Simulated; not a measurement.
**ZnS2: a trial structure relaxed**

Aim: relax ZnS2 from this start, structure listed in a database for this formula (Pa-3, No. 205), and see where it ends.

Program: an electronic-structure code. Level of theory: DFT r2SCAN, scalar-relativistic, plane waves, PAW. These are calculated values, not measurements.

1 further run of the same task is left out (it didn't finish).

## (1) The starting structure

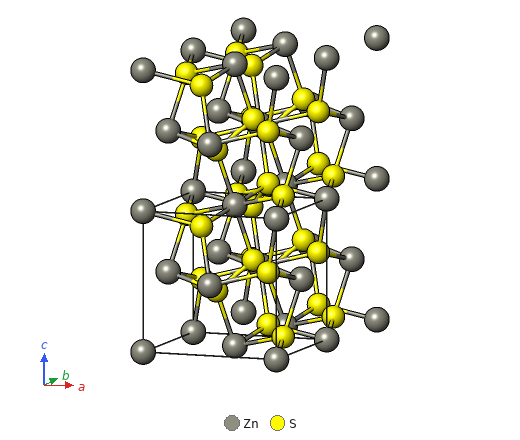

The starting structure, seen slightly off an axis (zinc grey, sulfur yellow). 1×2×2 cells are drawn. Atoms on the faces are drawn again on the opposite ones.

Structure file:

```xyz
12
Lattice="5.9454 0.0000 0.0000 0.0000 5.9454 0.0000 0.0000 0.0000 5.9454" Properties=species:S:1:pos:R:3 pbc="T T T"
Zn    2.9727    2.9727    0.0000
Zn    2.9727    0.0000    2.9727
Zn    0.0000    2.9727    2.9727
Zn    0.0000    0.0000    0.0000
S     0.5960    5.3494    2.3767
S     5.3494    2.3767    0.5960
S     2.3767    0.5960    5.3494
S     3.5687    3.5687    3.5687
S     5.3494    0.5960    3.5687
S     0.5960    3.5687    5.3494
S     3.5687    5.3494    0.5960
S     2.3767    2.3767    2.3767
```

## (2) Quick check of gap, pressure and forces

Contents of input.yaml:

```yaml
crystal:
  lattice:
    - [5.94543046, 0.0, 0.0]
    - [0.0, 5.94543046, 0.0]
    - [0.0, 0.0, 5.94543046]
  atoms:
    - { symbol: Zn, position: [0.5, 0.5, 0.0] }
    - { symbol: Zn, position: [0.5, 0.0, 0.5] }
    - { symbol: Zn, position: [0.0, 0.5, 0.5] }
    - { symbol: Zn, position: [0.0, 0.0, 0.0] }
    - { symbol: S, position: [0.10024639, 0.89975361, 0.39975361] }
    - { symbol: S, position: [0.89975361, 0.39975361, 0.10024639] }
    - { symbol: S, position: [0.39975361, 0.10024639, 0.89975361] }
    - { symbol: S, position: [0.60024639, 0.60024639, 0.60024639] }
    - { symbol: S, position: [0.89975361, 0.10024639, 0.60024639] }
    - { symbol: S, position: [0.10024639, 0.60024639, 0.89975361] }
    - { symbol: S, position: [0.60024639, 0.89975361, 0.10024639] }
    - { symbol: S, position: [0.39975361, 0.39975361, 0.39975361] }
basis:
  ecutwfc: 500
kpoints:
  mp_grid: { grid: [4, 4, 4] }
hamiltonian:
  xc: r2scan
scf:
  occupations: { method: gaussian, width: 0.1 }
  lower_state_search: "off"
output:
  forces: true
  stress: true
  eigenvalues: true
```

Command:

```
$ dft run input.yaml --threads 1 --pin off --max-ram 2560MiB --backend cpu --events-out ev --progress --plain --runs-dir out
```

Log:

```text
Warning: RAYON_NUM_THREADS=1 ignored (pool sized by the plan → 1); use --threads N
Engine: dft, x86_64-unknown-linux-gnu
Pseudopotentials: kind: paw
Pseudopotential: Zn, paw, valence charge 12, recommended cutoff 500 eV (meta_gga), Zn.paw
Pseudopotential: S, paw, valence charge 6, recommended cutoff 500 eV (meta_gga), S.paw
Functional definition: r2SCAN
  parameter k0 = 0.174
  parameter k1 = 0.065
  parameter a1 = 4.9479
  exchange = r2scan_x(k0 = k0, k1 = k1, a1 = a1)
  correlation = r2scan_c
Crystal: 12 atoms, lattice volume = 210.160 Å³
Basis set: ecut = 500 eV, 5377 PW (Γ), exchange–correlation on 180×180×180 points (64 copies of the dense FFT grid, shifted against one another)
Bands: 60, of which v1, the nominal top of the filled ones, is band 48 counted from 1 (47 counted from 0)
Symmetry: 24 space group operations
Space group: Pa-3 (ITA 205), of the structure as read, at distance tolerance 5.9e-5 Å
k-points: 11 of 64
Non-local potential: Zn, projectors of the file, l = 0: 2, l = 1: 2, l = 2: 3, l = 3: 1
Non-local potential: S, projectors of the file, l = 0: 2, l = 1: 2, l = 2: 2
PAW form: soft (Blöchl's): semilocal exchange-correlation on the pseudo side does not see the compensation charge
PAW frozen core: Zn, regenerated for the run's functional (the file was generated under x = pbe(κ = 0.804, μ = 0.2195149727645171), c = pbe(β = 0.06672455060314922))
PAW frozen core: S, regenerated for the run's functional (the file was generated under x = pbe(κ = 0.804, μ = 0.2195149727645171), c = pbe(β = 0.06672455060314922))
PAW one-centre angular grid: Zn, 590 points (default); XC on 261 of its mesh's 2673 points in the sphere
PAW one-centre angular grid: S, 302 points (default); XC on 160 Gauss nodes
Initial density: superposition of atomic densities (neutral atoms: chi_scale 0, normalization atom), corrected by the library's trained network
Initial wavefunctions: pseudopotential atomic-orbital guess
Functional: x = r2scan, c = r2scan; τ floored in thin density (d = 2e-4 eV/Å³)
SCF iter   1: F=-20555.181455 eV  HF=-20555.302330 eV  |F-HF|=1.21e-1  |Δ(HF+E_count)|=         —  Δρ=1.47e-2  dr2=2.22e-1  dr2_τ=7.63e-2  ethr=1.77e-3  ⟨swp⟩=8.6  Hψ=3180  notcnv=0
preconditioner: auto → Resta (q_TF=auto, 2.394 Å⁻¹)  ε∞=6.2  [insulator: Δε(μ)=1.812 eV  Ē_g=11.015 eV  σ=0.100 eV  W_gap=1.00  n_scr=56 (ndim 8)  ℏωp=25.1 eV  f_vac=0.000  D(μ)=0.00/eV (n_scr^D=0)  ε∞_Penn≈6.2]
SCF iter   2: F=-20555.320236 eV  HF=-20555.339050 eV  |F-HF|=1.88e-2  |Δ(HF+E_count)|=   3.67e-2  Δρ=3.47e-3  dr2=1.39e-2  dr2_τ=1.33e-3  ethr=2.31e-4  ⟨swp⟩=2.0  Hψ=1313  notcnv=0  defer=62
SCF iter   3: F=-20555.330929 eV  HF=-20555.332508 eV  |F-HF|=1.58e-3  |Δ(HF+E_count)|=   6.54e-3  Δρ=3.52e-3  dr2=1.21e-2  dr2_τ=1.26e-4  ethr=1.45e-5  ⟨swp⟩=2.0  Hψ=1074  notcnv=0  defer=18
automatic band count: iteration 3 solves 56 bands in place of 60: the levels show a gap, and the empty bands left out lie too high to hold charge; the band table lists the bands solved (type scf.n_extra_bands for more)
SCF iter   4: F=-20555.332053 eV  HF=-20555.331991 eV  |F-HF|=6.21e-5  |Δ(HF+E_count)|=   5.17e-4  Δρ=1.33e-3  dr2=1.83e-3  dr2_τ=2.89e-5  ethr=1.26e-5  ⟨swp⟩=1.0  Hψ=642  notcnv=0  defer=18
SCF iter   5: F=-20555.332213 eV  HF=-20555.332189 eV  |F-HF|=2.35e-5  |Δ(HF+E_count)|=   1.98e-4  Δρ=3.25e-4  dr2=1.22e-4  dr2_τ=2.25e-6  ethr=1.91e-6  ⟨swp⟩=1.5  Hψ=791  notcnv=0  defer=18
SCF iter   6: F=-20555.332220 eV  HF=-20555.332219 eV  |F-HF|=8.43e-7  |Δ(HF+E_count)|=   2.95e-5  Δρ=6.03e-5  dr2=4.15e-6  dr2_τ=4.27e-8  ethr=1.27e-7  ⟨swp⟩=1.5  Hψ=804  notcnv=0  defer=18
SCF iter   7: F=-20555.332175 eV  HF=-20555.332175 eV  |F-HF|=6.77e-9  |Δ(HF+E_count)|=   4.40e-5  Δρ=4.24e-6  dr2=4.72e-8  dr2_τ=1.84e-9  ethr=1.04e-10  ⟨swp⟩=5.3  Hψ=3027  notcnv=0
SCF iter   8: F=-20555.332175 eV  HF=-20555.332175 eV  |F-HF|=7.57e-10  |Δ(HF+E_count)|=   1.68e-8  Δρ=9.76e-7  dr2=2.11e-9  dr2_τ=4.22e-11  ethr=4.92e-11  ⟨swp⟩=2.2  Hψ=2167  notcnv=0
SCF 1 converged in 8 iterations: F = -20555.332175 eV  dr2 = 2.11e-9
SCF converged after 8 iterations
Free energy (F): -20555.332175 eV
Harris-Foulkes:  -20555.332175 eV  (|F-HF|=7.57e-10)
Internal energy: -20555.332175 eV  (E = F + TS)
E sigma→0 (E₀):  -20555.332175 eV
Fermi energy:    8.857901 eV
--- Per-component energies (eV) ---
  E_band       = 106.198540
  E_kinetic    = 1377.555945
  E_local      = -8189.232654  (includes V_loc(G=0)·N_el)
  E_nonlocal   = 2710.274009
  E_hartree    = 3414.631077
  E_xc         = -1227.062405
  E_vxc        = -966.230926  (∫ρ·V_xc dr)
  E_paw        = -12287.369141  (= ΣΔE_a)
  E_vpaw       = -1701.632073  (= ΣTr[D̂ρ^β])
  E_aug_tail   = -0.000140  (compensation charges beyond the density's cutoff)
  E_vtau       = 46.199035  (kinetic-family band-sum trace: ∫τ·v_τ [+ j·A + Jᵃ·Aᵃ] dr)
  E_ewald      = -6352.520257
  E_core_change = -1.608609  (= ΣΔE_core)
  E_smearing   = -0.000000  (= −TS)
  E_closure    = -0.000000  (closes the sum)
  Σ components = -20555.332175   (vs F -20555.332175, Δ=0.00e0)
--- Forces (eV/Å), atoms counted from 1 ---
  atom   1  Zn     0.00000000    -0.00000000    -0.00000000
  atom   2  Zn     0.00000000    -0.00000000     0.00000000
  atom   3  Zn     0.00000000    -0.00000000    -0.00000000
  atom   4  Zn     0.00000000    -0.00000000    -0.00000000
  atom   5  S      0.06167253    -0.06167253    -0.06167253
  atom   6  S     -0.06167253    -0.06167253     0.06167253
  atom   7  S     -0.06167253     0.06167253    -0.06167253
  atom   8  S      0.06167253     0.06167253     0.06167253
  atom   9  S     -0.06167253     0.06167253     0.06167253
  atom  10  S      0.06167253     0.06167253    -0.06167253
  atom  11  S      0.06167253    -0.06167253     0.06167253
  atom  12  S     -0.06167253    -0.06167253    -0.06167253
  max |Σ_I F_I| component: 4.16e-17 eV/Å
--- Stress (GPa, compression-positive) ---
        0.288611       0.000000       0.000000
        0.000000       0.288611       0.000000
        0.000000       0.000000       0.288611
  P = ⅓ Tr σ = 0.2886 GPa (2.886 kbar)
--- Band table (eV; the first three rows and the last of 11) ---
  k-point 0: bands = ["-8.9261", "-7.8796", "-7.8796", "-7.8796", "-4.1565", "-4.1565", "-4.1565", "-3.4933", "0.4524", "0.4524", "0.4524", "0.7292", "0.7292", "0.7292", "0.7352", "0.7352", "1.0321", "1.0321", "1.0321", "1.1022", "1.1117", "1.1117", "1.1209", "1.1209", "1.1209", "1.1396", "1.1396", "1.1396", "1.7393", "2.1318", "2.1318", "2.1318", "2.3688", "2.3688", "2.3688", "2.8589", "2.8589", "3.6827", "3.6827", "3.6827", "4.2705", "4.2705", "4.2705", "7.2369", "7.2369", "7.2369", "7.9472", "7.9472", "9.9837", "10.8894", "11.1719", "11.1719", "11.1719", "13.2349", "13.2349", "13.2349"]
  k-point 1: bands = ["-8.7917", "-8.0546", "-7.8622", "-7.8619", "-4.1562", "-4.1478", "-4.1137", "-3.6606", "0.4669", "0.5060", "0.5550", "0.6970", "0.7289", "0.7410", "0.7502", "0.7803", "0.9561", "0.9851", "1.0064", "1.0064", "1.0435", "1.0802", "1.0827", "1.0932", "1.1149", "1.1158", "1.1191", "1.1215", "1.4825", "1.6253", "1.6481", "1.9293", "2.5087", "2.5132", "3.2043", "3.2524", "3.2875", "3.4079", "3.8837", "4.1491", "4.5911", "4.6122", "4.8850", "6.9170", "6.9757", "7.0187", "7.4364", "7.9017", "10.2052", "10.2084", "10.7554", "10.8458", "11.5961", "12.1911", "12.6165", "13.0928"]
  k-point 2: bands = ["-8.4432", "-8.4432", "-7.8443", "-7.8443", "-4.1456", "-4.1456", "-3.9472", "-3.9472", "0.4904", "0.4904", "0.5948", "0.5948", "0.7582", "0.7582", "0.7882", "0.7882", "0.9025", "0.9025", "0.9926", "0.9926", "1.0044", "1.0044", "1.0409", "1.0409", "1.0996", "1.0996", "1.1198", "1.1198", "1.4497", "1.4497", "1.6053", "1.6053", "2.6491", "2.6491", "3.1575", "3.1575", "3.7020", "3.7020", "4.6416", "4.6416", "5.0412", "5.0412", "6.0048", "6.0048", "6.1245", "6.1245", "7.7293", "7.7293", "10.2744", "10.2744", "10.2816", "10.2816", "11.8835", "11.8835", "12.1633", "12.1633"]
  k-point 10: bands = ["-8.0742", "-8.0742", "-8.0742", "-8.0742", "-4.3759", "-4.3759", "-4.3759", "-4.3759", "0.3890", "0.3890", "0.3890", "0.3890", "0.5988", "0.5988", "0.5988", "0.5988", "1.0631", "1.0631", "1.0631", "1.0631", "1.1053", "1.1053", "1.1053", "1.1053", "1.1523", "1.1523", "1.1523", "1.1523", "2.2653", "2.2653", "2.2653", "2.2653", "2.7927", "2.7927", "2.7927", "2.7927", "5.2544", "5.2544", "5.2544", "5.2544", "5.5536", "5.5536", "5.5536", "5.5536", "5.5796", "5.5796", "5.5796", "5.5796", "10.3097", "10.3097", "10.3097", "10.3097", "11.6055", "11.6055", "11.6055", "11.6055"]
```

It took 11 s on 1 thread of Intel Xeon 6975P-C (Granite Rapids), shared host; peak memory 0.92 GiB.

From the probe: pressure 0.3 GPa, largest force 0.11 eV/Å, gap on this mesh 1.83 eV. The gap decides the next run's mesh: 6×6×6 points and a smearing of 0.02 eV.

(Part 1 of 2 ends here.)
